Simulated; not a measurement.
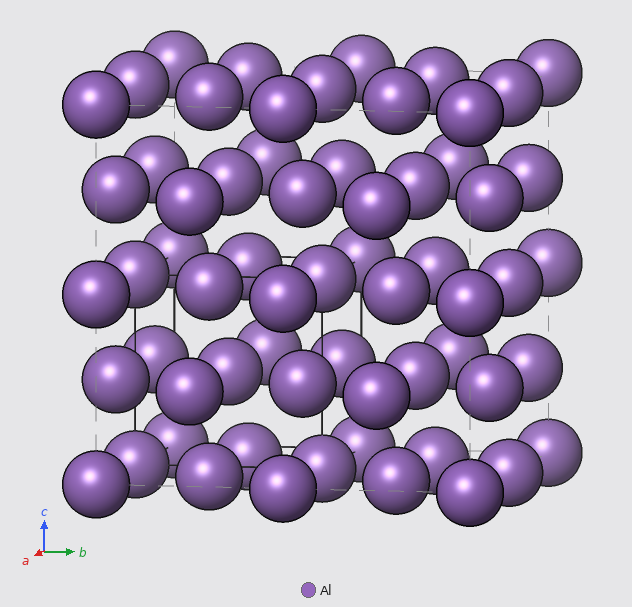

We look at a spheres-only model of the crystal slightly off an axis. The structure is repeated 2×2×2 times; solid lines mark one conventional unit cell. Cell: a = 3.984 Å, b = 3.984 Å, c = 3.984 Å, α = 90.00°, β = 90.00°, γ = 90.00°.

Notes on the structure:

- The element is aluminium.
- Its lattice is face-centred cubic, its space group Fm-3m (No. 225).
- In terms of structure types, this is face-centred cubic (Cu type).
- The cell holds four atoms.
- Each Al has twelve Al in a cuboctahedral arrangement at about 2.8 Å.

Starting structure: a structure based on an entry of the Materials Project. Earlier steps of the study may have refined or changed the cell and positions. The program was used for an electronic-structure calculation on it.

Timing: the LDA single point behind this took 2 s of wall time on 4 threads of Arm Neoverse V1, with a peak memory of 0.34 GiB. The host was shared, so the time is rough. The program was a development build.
